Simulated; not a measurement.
# PbF2 (Fm-3m): the host for defect calculations, part 3 of 3

Before any defect goes in: PbF2 (Fm-3m) at rest, and how it screens a charge.

Plane-wave PAW DFT, PBE; relaxation of the host's cell and atoms; PAW set soft_1 (the session's first sound run).

So far, mean electronic dielectric tensor: step 3 (dielectric tensors of the host) 3.35.

## (5) Defect free supercell relaxed from displaced atoms

This step: plane-wave PAW DFT, PBE; relaxation of the defect-free supercell from random displacements, a test of the host's stability; PAW set soft_1.

pristine.rattled/input.yaml reads:

```yaml
crystal:
  lattice:
    - [0.0, 6.0003329297, 6.0003329297]
    - [6.0003329297, 0.0, 6.0003329297]
    - [9.0004993945, 9.0004993945, 0.0]
  atoms:
    - { symbol: Pb, position: [0.0, 0.0, 0.0] }
    - { symbol: F, position: [0.375, 0.375, 0.25] }
    - { symbol: F, position: [0.125, 0.125, 0.0833333333] }
    - { symbol: Pb, position: [0.0, 0.0, 0.3333333333] }
    - { symbol: F, position: [0.375, 0.375, 0.5833333333] }
    - { symbol: F, position: [0.125, 0.125, 0.4166666667] }
    - { symbol: Pb, position: [0.0, 0.0, 0.6666666667] }
    - { symbol: F, position: [0.375, 0.375, 0.9166666667] }
    - { symbol: F, position: [0.125, 0.125, 0.75] }
    - { symbol: Pb, position: [0.0, 0.5, 0.0] }
    - { symbol: F, position: [0.375, 0.875, 0.25] }
    - { symbol: F, position: [0.125, 0.625, 0.0833333333] }
    - { symbol: Pb, position: [0.0, 0.5, 0.3333333333] }
    - { symbol: F, position: [0.375, 0.875, 0.5833333333] }
    - { symbol: F, position: [0.125, 0.625, 0.4166666667] }
    - { symbol: Pb, position: [0.0, 0.5, 0.6666666667] }
    - { symbol: F, position: [0.375, 0.875, 0.9166666667] }
    - { symbol: F, position: [0.125, 0.625, 0.75] }
    - { symbol: Pb, position: [0.5, 0.0, 0.0] }
    - { symbol: F, position: [0.875, 0.375, 0.25] }
    - { symbol: F, position: [0.625, 0.125, 0.0833333333] }
    - { symbol: Pb, position: [0.5, 0.0, 0.3333333333] }
    - { symbol: F, position: [0.875, 0.375, 0.5833333333] }
    - { symbol: F, position: [0.625, 0.125, 0.4166666667] }
    - { symbol: Pb, position: [0.5, 0.0, 0.6666666667] }
    - { symbol: F, position: [0.875, 0.375, 0.9166666667] }
    - { symbol: F, position: [0.625, 0.125, 0.75] }
    - { symbol: Pb, position: [0.5, 0.5, 0.0] }
    - { symbol: F, position: [0.875, 0.875, 0.25] }
    - { symbol: F, position: [0.625, 0.625, 0.0833333333] }
    - { symbol: Pb, position: [0.5, 0.5, 0.3333333333] }
    - { symbol: F, position: [0.875, 0.875, 0.5833333333] }
    - { symbol: F, position: [0.625, 0.625, 0.4166666667] }
    - { symbol: Pb, position: [0.5, 0.5, 0.6666666667] }
    - { symbol: F, position: [0.875, 0.875, 0.9166666667] }
    - { symbol: F, position: [0.625, 0.625, 0.75] }
basis:
  ecutwfc: 420
  xc_grid: 2
hamiltonian:
  xc: pbe
  pseudopotentials: { kind: paw, paw: { folder: soft_1 } }
kpoints:
  mp_grid: { grid: [1, 1, 1] }
scf:
  occupations: { method: fermi_dirac, width: 0.01 }
  max_iter: 100
  lower_state_search: "off"
output:
  forces: true
relax:
  f_tol: 0.015
  max_steps: 120
  random_displacement: { amplitude: 0.06, seed: 8383 }
checkpoint:
  write: "../pristine.rattled.run"
  compress: false
  write_wavefunctions: false
  write_every: 100000
```

On the command line:

```bash
$ dft run input.yaml --threads 4 --pin off --max-ram 17899MiB --backend cpu --events-out ev --progress --plain --runs-dir out
```

Numbers of over 12 decimals in the logs are rounded to 6 here.

What it wrote:

```text
[...]
Crystal: 36 atoms, lattice volume = 648.108 Å³
Basis set: ecut = 420 eV, 12657 PW (Γ), exchange–correlation on 120×120×180 points (8 copies of the dense FFT grid, shifted against one another)
Bands: 204, of which v1, the nominal top of the filled ones, is band 168 counted from 1 (167 counted from 0)
Symmetry: 1 space group operations
k-points: 1
[...]
SCF iter   1: F=—  HF=-162333.046997 eV  |F-HF|=—  |Δ(HF+E_count)|=         —  Δρ=7.26e-2  dr2=2.80e1  ethr=3.10e-3  ⟨swp⟩=6.0  Hψ=763  notcnv=0
[...]
SCF iter  10: F=-162325.050720 eV  HF=-162325.050717 eV  |F-HF|=2.54e-6  |Δ(HF+E_count)|=   5.86e-6  Δρ=1.21e-5  dr2=6.86e-7  ethr=1.67e-9  ⟨swp⟩=4.0  Hψ=627  notcnv=0
SCF 1 converged in 10 iterations: F = -162325.050720 eV  dr2 = 6.86e-7
[...]
relax step   1: F+E_penalty+E_count = -162325.05071974 eV  Δ(F+E_penalty+E_count) = +0.000e0 eV  max|allowed force component| = 4.003e-1 eV/Å  Δτ_max = 0.0000 Å  (10 SCF iters, dr2 threshold 5.63e-6 eV, accepted)
[...]
relax step   2: F+E_penalty+E_count = -162324.77025647 eV  Δ(F+E_penalty+E_count) = +2.805e-1 eV  max|allowed force component| = 7.287e-1 eV/Å  Δτ_max = 0.1951 Å  (8 SCF iters, dr2 threshold 1.00e-5 eV, rejected (line search))
relax step   3: F+E_penalty+E_count = -162325.29438250 eV  Δ(F+E_penalty+E_count) = -2.437e-1 eV  max|allowed force component| = 4.906e-2 eV/Å  Δτ_max = 0.0808 Å  (10 SCF iters, accepted)
relax step   4: F+E_penalty+E_count = -162325.21865500 eV  Δ(F+E_penalty+E_count) = +7.573e-2 eV  max|allowed force component| = 1.228e-1 eV/Å  Δτ_max = 0.0576 Å  (7 SCF iters, rejected (line search))
relax step   5: F+E_penalty+E_count = -162325.29991871 eV  Δ(F+E_penalty+E_count) = -5.536e-3 eV  max|allowed force component| = 1.930e-2 eV/Å  Δτ_max = 0.0161 Å  (8 SCF iters, accepted)
SCF iter   1: F=—  HF=-162325.300758 eV  |F-HF|=—  |Δ(HF+E_count)|=         —  Δρ=1.74e-4  dr2=8.75e-5  ethr=1.46e-7  ⟨swp⟩=2.0  Hψ=418  notcnv=0  defer=29
[...]
SCF iter   6: F=-162325.300266 eV  HF=-162325.300266 eV  |F-HF|=6.00e-9  |Δ(HF+E_count)|=   1.36e-8  Δρ=1.70e-6  dr2=1.44e-8  ethr=2.98e-11  ⟨swp⟩=3.0  Hψ=544  notcnv=0
SCF 6 converged in 6 iterations: F = -162325.300266 eV  dr2 = 1.44e-8
relax step   6: F+E_penalty+E_count = -162325.30026561 eV  Δ(F+E_penalty+E_count) = -3.469e-4 eV  max|allowed force component| = 1.313e-2 eV/Å  Δτ_max = 0.0027 Å  (6 SCF iters, accepted)
SCF converged after 6 iterations
Free energy (F): -162325.300266 eV
[...]
Internal energy: -162325.300266 eV  (E = F + TS)
E sigma→0 (E₀):  -162325.300266 eV
Fermi energy:    6.782140 eV
[...]
--- Forces (eV/Å), atoms counted from 1 ---
  atom   1  Pb     0.01036333    -0.00635413    -0.00376870
  atom   2  F      0.00720496    -0.00117111    -0.00643988
  atom   3  F     -0.00203838    -0.00782825     0.00592488
  atom   4  Pb     0.00228691     0.00480805    -0.00439029
  atom   5  F      0.00468141     0.00535427    -0.00149634
  atom   6  F     -0.00308566    -0.00380637     0.00236100
  atom   7  Pb     0.00084406     0.00473454    -0.00108915
  atom   8  F      0.00448018    -0.00415681    -0.00656617
  atom   9  F     -0.00619050     0.00157734     0.00266662
  atom  10  Pb    -0.01169635     0.01313152     0.00071035
  atom  11  F      0.00137622    -0.00180523    -0.00400961
  atom  12  F     -0.00224419     0.00404907    -0.00187543
  atom  13  Pb    -0.00997464    -0.00332375    -0.00269596
  atom  14  F      0.00037093     0.00007585     0.00126599
  atom  15  F      0.00407924     0.00330431     0.00445133
  atom  16  Pb    -0.00554808    -0.01063937     0.00079709
  atom  17  F      0.00164090     0.00539467    -0.00176136
  atom  18  F      0.00162687     0.00006163     0.00692994
  atom  19  Pb    -0.00498296     0.00002102    -0.00062631
  atom  20  F      0.00452743     0.00305306    -0.00173225
  atom  21  F     -0.00217773     0.00265230     0.00520785
  atom  22  Pb     0.00710560     0.00426372     0.00197630
  atom  23  F      0.00759860     0.00334447    -0.00079577
  atom  24  F     -0.00228214    -0.00430331     0.00183875
  atom  25  Pb    -0.00374029    -0.00519248    -0.00334735
  atom  26  F     -0.00352806     0.00248543    -0.00297758
  atom  27  F      0.00157442    -0.00021809     0.00426027
  atom  28  Pb     0.00383464    -0.00103853     0.00300928
  atom  29  F     -0.00064930     0.00095036     0.00244778
  atom  30  F      0.00193132    -0.00405710    -0.00387738
  atom  31  Pb    -0.00583797    -0.00014129     0.00195029
  atom  32  F     -0.00142975    -0.00097768    -0.00371563
  atom  33  F     -0.00269647    -0.00029853     0.00239846
  atom  34  Pb    -0.00458013    -0.00031793    -0.00051961
  atom  35  F      0.00830736    -0.00198859     0.00122609
  atom  36  F     -0.00113944    -0.00164225     0.00226822
  max |Σ_I F_I| component: 1.23e-5 eV/Å
--- Relaxed structure (6 steps of the walk, 4 accepted, 0 SCFs on fresh bases) ---
  F+E_penalty+E_count = -162325.30026561 eV   max|allowed force component| = 1.313e-2 eV/Å
  atoms:
    - { symbol: Pb, position: [0.003084, -0.000457, -0.001541] }
    - { symbol: F, position: [0.378534, 0.376155, 0.246583] }
    - { symbol: F, position: [0.126352, 0.123288, 0.084209] }
    - { symbol: Pb, position: [0.001538, 0.001020, 0.331696] }
    - { symbol: F, position: [0.377623, 0.376392, 0.579972] }
    - { symbol: F, position: [0.125927, 0.124431, 0.417262] }
    - { symbol: Pb, position: [0.001765, 0.000821, 0.664915] }
    - { symbol: F, position: [0.378849, 0.376085, 0.913464] }
    - { symbol: F, position: [0.125187, 0.125182, 0.750724] }
    - { symbol: Pb, position: [0.000154, 0.501716, -0.001113] }
    - { symbol: F, position: [0.378083, 0.876194, 0.247077] }
    - { symbol: F, position: [0.125631, 0.625291, 0.083536] }
    - { symbol: Pb, position: [0.001574, 0.500862, 0.332461] }
    - { symbol: F, position: [0.377376, 0.875934, 0.580603] }
    - { symbol: F, position: [0.125682, 0.624092, 0.416824] }
    - { symbol: Pb, position: [0.002043, 0.500113, 0.665935] }
    - { symbol: F, position: [0.377077, 0.876578, 0.913487] }
    - { symbol: F, position: [0.125821, 0.623590, 0.750458] }
    - { symbol: Pb, position: [0.501418, 0.000956, -0.001191] }
    - { symbol: F, position: [0.877710, 0.375972, 0.246766] }
    - { symbol: F, position: [0.625200, 0.124430, 0.083808] }
    - { symbol: Pb, position: [0.501814, 0.000203, 0.331844] }
    - { symbol: F, position: [0.877693, 0.375823, 0.579976] }
    - { symbol: F, position: [0.626119, 0.124318, 0.417342] }
    - { symbol: Pb, position: [0.502286, 0.000433, 0.665366] }
    - { symbol: F, position: [0.877300, 0.376957, 0.913695] }
    - { symbol: F, position: [0.625663, 0.124124, 0.750492] }
    - { symbol: Pb, position: [0.501890, 0.499676, -0.001223] }
    - { symbol: F, position: [0.877273, 0.876295, 0.247198] }
    - { symbol: F, position: [0.626801, 0.624596, 0.083527] }
    - { symbol: Pb, position: [0.501512, 0.500295, 0.332295] }
    - { symbol: F, position: [0.877739, 0.876594, 0.580492] }
    - { symbol: F, position: [0.625991, 0.624396, 0.417129] }
    - { symbol: Pb, position: [0.501599, 0.500790, 0.665578] }
    - { symbol: F, position: [0.878393, 0.875297, 0.913617] }
    - { symbol: F, position: [0.626043, 0.624384, 0.750301] }
```

The job ended after 14 s (4 threads of Arm Neoverse V2, shared host; peak memory 0.76 GiB).

Step by step:

| step | energy less that of the first step (eV) | largest force component (eV/Å) |
| --- | --- | --- |
| 1 | 0.0000 | 0.4003 |
| 2 | 0.2805 | 0.7287 |
| 3 | -0.2437 | 0.0491 |
| 4 | -0.1679 | 0.1228 |
| 5 | -0.2492 | 0.0193 |
| 6 | -0.2495 | 0.0131 |

Relaxation steps 2, 4 were tried and not accepted.

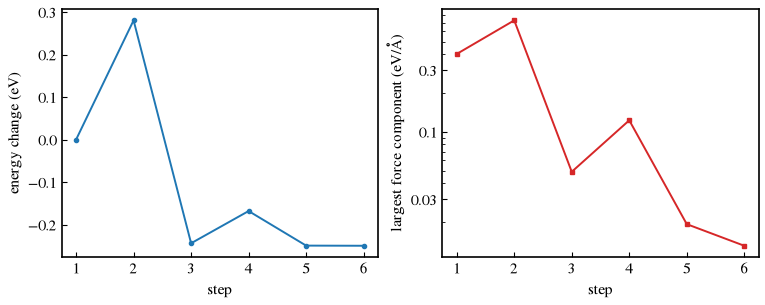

Energy and largest force along the relaxation.

The atoms that moved most (Å, from the sites as typed, ahead of the random displacement, the mean shift of all atoms taken out):

| atom | dx | dy | dz | length |
| --- | --- | --- | --- | --- |
| F3 | 0.007 | 0.017 | -0.015 | 0.024 |
| F2 | -0.014 | -0.009 | 0.015 | 0.023 |
| F23 | -0.016 | -0.013 | 0.008 | 0.022 |
| F9 | 0.017 | 0.008 | -0.011 | 0.022 |
| F8 | -0.013 | -0.005 | 0.017 | 0.022 |
| F5 | -0.012 | -0.014 | 0.011 | 0.022 |
| F24 | 0.011 | 0.014 | -0.010 | 0.021 |
| F20 | -0.014 | -0.012 | 0.009 | 0.020 |

The relaxed structure:

```xyz
36
Lattice="0.0000 6.0003 6.0003 6.0003 0.0000 6.0003 9.0005 9.0005 0.0000" Properties=species:S:1:pos:R:3 pbc="T T T"
Pb   -0.0166    0.0046    0.0158
F     4.4764    4.4907    4.5284
F     1.4977    1.5161    1.4979
Pb    2.9916    2.9947    0.0154
F     7.4785    7.4859    4.5243
F     4.5022    4.5112    1.5022
Pb    5.9895    5.9952    0.0155
F    10.4783   10.4948    4.5299
F     7.5080    7.5081    1.5023
Pb    3.0004   -0.0091    3.0114
F     7.4813    4.4924    7.5261
F     4.5038    1.5057    4.5058
Pb    5.9977    3.0018    3.0148
F    10.4816    7.4901    7.5203
F     7.4964    4.5058    4.4989
Pb    8.9946    6.0060    3.0131
F    13.4816   10.4844    7.5223
F    10.4962    7.5095    4.4967
Pb   -0.0050    2.9980    3.0144
F     4.4770    7.4876    7.5225
F     1.5009    4.5057    4.4980
Pb    2.9880    5.9978    3.0123
F     7.4751   10.4865    7.5215
F     4.5022    7.5132    4.5029
Pb    5.9912    9.0025    3.0165
F    10.4856   13.4878    7.5260
F     7.4996   10.5090    4.4990
Pb    2.9872    3.0005    6.0097
F     7.4830    7.4888   10.5220
F     4.4996    4.5128    7.5088
Pb    5.9928    6.0001    6.0112
F    10.4846   10.4914   10.5266
F     7.5010    7.5105    7.5027
Pb    8.9954    9.0003    6.0147
F    13.4751   13.4937   10.5227
F    10.4996   10.5096    7.5030
```

The relaxation ends 6.9 meV an atom lower than the displaced start, with a largest force component of 0.013 eV/Å.

## (6) Host on a dense mesh

This step: plane-wave PAW DFT, PBE; single point of the defect-free host, a test of the k-point sampling; PAW set soft_1.

System of this step: PbF2 (Fm-3m). The structure is cubic, space group Fm-3m (No. 225). The conventional cell has a = 6.000 Å, b = 6.000 Å, c = 6.000 Å, α = 90.00°, β = 90.00°, γ = 90.00°. Nearest to Pb lie 8 F at 2.60 Å. Nearest to F lie 4 Pb at 2.60 Å. Farther neighbours and most contacts between anions are not listed.

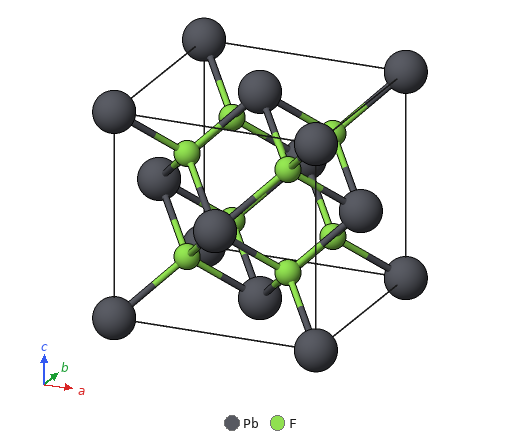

The cell of this step (lead dark grey, fluorine green). Some periodic images of atoms are drawn too.

dense/input.yaml reads:

```yaml
crystal:
  lattice:
    - [0.0, 3.0001664648, 3.0001664648]
    - [3.0001664648, 0.0, 3.0001664648]
    - [3.0001664648, 3.0001664648, 0.0]
  atoms:
    - { symbol: Pb, position: [0.0, 0.0, 0.0] }
    - { symbol: F, position: [0.75, 0.75, 0.75] }
    - { symbol: F, position: [0.25, 0.25, 0.25] }
basis:
  ecutwfc: 420
  xc_grid: 2
hamiltonian:
  xc: pbe
  pseudopotentials: { kind: paw, paw: { folder: soft_1 } }
kpoints:
  mp_grid: { grid: [8, 8, 8] }
scf:
  occupations: { method: fermi_dirac, width: 0.01 }
  max_iter: 100
  lower_state_search: "off"
checkpoint:
  write: "../dense.run"
  compress: false
  write_wavefunctions: false
  write_every: 100000
```

What it wrote:

```text
[...]
Crystal: 3 atoms, lattice volume = 54.009 Å³
Basis set: ecut = 420 eV, 1067 PW (Γ), exchange–correlation on 60×60×60 points (8 copies of the dense FFT grid, shifted against one another)
Bands: 18, of which v1, the nominal top of the filled ones, is band 14 counted from 1 (13 counted from 0)
Symmetry: 48 space group operations
[...]
k-points: 29 of 512
[...]
SCF iter   1: F=—  HF=-13527.807350 eV  |F-HF|=—  |Δ(HF+E_count)|=         —  Δρ=7.27e-2  dr2=2.34e0  ethr=3.10e-3  ⟨swp⟩=6.4  Hψ=2767  notcnv=0
[...]
SCF iter   7: F=-13527.139437 eV  HF=-13527.139437 eV  |F-HF|=3.84e-9  |Δ(HF+E_count)|=   4.97e-8  Δρ=5.34e-6  dr2=7.45e-9  ethr=3.57e-10  ⟨swp⟩=3.0  Hψ=1355  notcnv=0
SCF 1 converged in 7 iterations: F = -13527.139437 eV  dr2 = 7.45e-9
[...]
SCF converged after 7 iterations
Free energy (F): -13527.139437 eV
[...]
Internal energy: -13527.139437 eV  (E = F + TS)
E sigma→0 (E₀):  -13527.139437 eV
Fermi energy:    6.796484 eV
[...]
```

It took 0.39 s on 4 threads; peak memory 0.3 GiB; 1.2 s of CPU time.

## (7) Defect free supercell at the zone centre

System of this step: PbF2 (Fm-3m). The structure is cubic, space group Fm-3m (No. 225). Conventional cell: a = 6.000 Å, b = 6.000 Å, c = 6.000 Å, α = 90.00°, β = 90.00°, γ = 90.00°. Pb has 8 F at 2.60 Å nearest. Nearest to F lie 4 Pb at 2.60 Å. Farther neighbours and most contacts between anions are not listed.

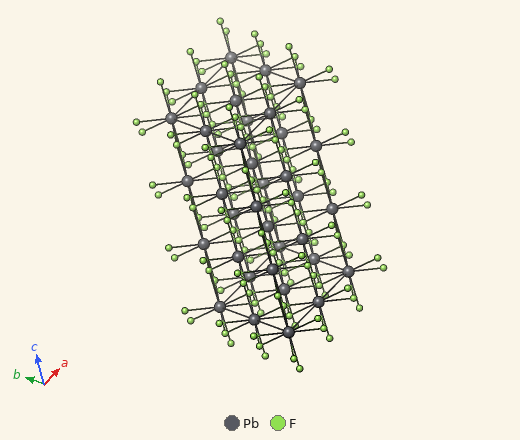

The cell of this step (lead dark grey, fluorine green). Some periodic images of atoms are drawn too.

pristine.sampling_gamma/input.yaml, as its differences from pristine.rattled/input.yaml of step 5:

```diff
@@ -54,10 +54,4 @@
   lower_state_search: "off"
-output:
-  forces: true
-relax:
-  f_tol: 0.015
-  max_steps: 120
-  random_displacement: { amplitude: 0.06, seed: 8383 }
 checkpoint:
-  write: "../pristine.rattled.run"
+  write: "../pristine.sampling_gamma.run"
   compress: false
```

What it wrote:

```text
[...]
Crystal: 36 atoms, lattice volume = 648.108 Å³
Basis set: ecut = 420 eV, 12657 PW (Γ), exchange–correlation on 120×120×180 points (8 copies of the dense FFT grid, shifted against one another)
Bands: 204, of which v1, the nominal top of the filled ones, is band 168 counted from 1 (167 counted from 0)
Symmetry: 48 space group operations
[...]
k-points: 1
[...]
SCF iter   1: F=—  HF=-162333.263913 eV  |F-HF|=—  |Δ(HF+E_count)|=         —  Δρ=7.26e-2  dr2=2.80e1  ethr=3.10e-3  ⟨swp⟩=7.0  Hψ=764  notcnv=0
[...]
SCF iter   3: F=—  HF=-162325.183235 eV  |F-HF|=—  |Δ(HF+E_count)|=   6.20e-1  Δρ=1.23e-2  dr2=1.15e0  ethr=1.38e-3  ⟨swp⟩=3.0  Hψ=399  notcnv=0  defer=19
automatic band count: iteration 3 solves 194 bands in place of 204: the levels show a gap, and the empty bands left out lie too high to hold charge; the band table lists the bands solved (type scf.n_extra_bands for more)
SCF iter   4: F=—  HF=-162325.257713 eV  |F-HF|=—  |Δ(HF+E_count)|=   7.45e-2  Δρ=6.07e-3  dr2=3.64e-1  ethr=3.41e-4  ⟨swp⟩=4.0  Hψ=290  notcnv=0  defer=19
[...]
SCF iter   9: F=-162325.285526 eV  HF=-162325.285526 eV  |F-HF|=4.00e-8  |Δ(HF+E_count)|=   2.76e-6  Δρ=1.20e-6  dr2=7.00e-9  ethr=2.98e-11  ⟨swp⟩=4.0  Hψ=508  notcnv=0
SCF 1 converged in 9 iterations: F = -162325.285526 eV  dr2 = 7.00e-9
[...]
SCF converged after 9 iterations
Free energy (F): -162325.285526 eV
[...]
Internal energy: -162325.285526 eV  (E = F + TS)
E sigma→0 (E₀):  -162325.285526 eV
Fermi energy:    6.791960 eV
[...]
```

Wall time 2.1 s (4 threads); peak memory 0.75 GiB; 7.7 s of CPU time.

## (8) Defect free supercell at the quarter point

The supercell is run at one point off the zone centre, to see how far that sampling misses the dense mesh.

pristine.sampling_quarter/input.yaml, as its differences from pristine.sampling_gamma/input.yaml of step 7:

```diff
@@ -49,3 +49,3 @@
 kpoints:
-  mp_grid: { grid: [1, 1, 1] }
+  mp_grid: { grid: [1, 1, 1], shift: [0.25, 0.25, 0.25] }
 scf:
@@ -55,3 +55,3 @@
 checkpoint:
-  write: "../pristine.sampling_gamma.run"
+  write: "../pristine.sampling_quarter.run"
   compress: false
```

What it wrote:

```text
[...]
Crystal: 36 atoms, lattice volume = 648.108 Å³
Basis set: ecut = 420 eV, 12657 PW (Γ), exchange–correlation on 120×120×180 points (8 copies of the dense FFT grid, shifted against one another)
Bands: 204, of which v1, the nominal top of the filled ones, is band 168 counted from 1 (167 counted from 0)
Symmetry: 48 space group operations
[...]
k-points: 1
[...]
SCF iter   1: F=—  HF=-162333.566679 eV  |F-HF|=—  |Δ(HF+E_count)|=         —  Δρ=7.28e-2  dr2=2.82e1  ethr=3.10e-3  ⟨swp⟩=6.0  Hψ=760  notcnv=0
[...]
SCF iter   9: F=-162325.547890 eV  HF=-162325.547890 eV  |F-HF|=6.72e-8  |Δ(HF+E_count)|=   3.91e-6  Δρ=1.50e-6  dr2=1.33e-8  ethr=2.98e-11  ⟨swp⟩=2.0  Hψ=558  notcnv=0
SCF 1 converged in 9 iterations: F = -162325.547890 eV  dr2 = 1.33e-8
[...]
SCF converged after 9 iterations
Free energy (F): -162325.547890 eV
[...]
Internal energy: -162325.547890 eV  (E = F + TS)
E sigma→0 (E₀):  -162325.547890 eV
Fermi energy:    6.852510 eV
[...]
```

Wall time 2.2 s (4 threads); peak memory 0.96 GiB; 7.8 s of CPU time.

## (9) Results

```
primitive cell vectors, lengths                                      : 4.243, 4.243, 4.243 Å
electronic dielectric constant                                       : 3.35
static dielectric constant                                           : 55.47
gap on the k-mesh of the response run (PBEsol)                       : 4.37 eV
supercell relaxed in its symmetry less the displaced and relaxed one : -0.001 eV
energy an atom at the zone centre alone less that on the dense mesh  : 0.011 eV
energy an atom at one point at (¼, ¼, ¼) less that on the dense mesh : 0.003 eV
```

**Reading.** Step 4: From the first step to the last the energy fell by 0.015 eV, and the largest move was 0.018 Å (F32 and 23 other atoms alike). Step 5: The energy fell by 0.250 eV from the randomly displaced start; against the sites as typed, F3 ends farthest off, by 0.02 Å, once the mean shift is taken out. The displaced cell ends within 0.01 eV of the symmetric one relaxed in its symmetry, so no lower structure shows in this supercell. The k-mesh can miss the band edges, so this gap is an upper bound at this level. All at zero temperature.

[Logs are printed without paths, hosts, clocks, repeated set-up lines and the standing remarks that a program may print on its own settings, such as how far it seeks lower states.]

[Hosts, paths, dates, database ids (printed as entryN), source tags and the programs' standing remarks are cut or masked in the printed files.]

[Runs of the host that timed out are not shown.]

[For some hosts the program warned that the k-mesh of the response run may be too coarse for force constants and the static dielectric constant; such warnings are not always shown.]
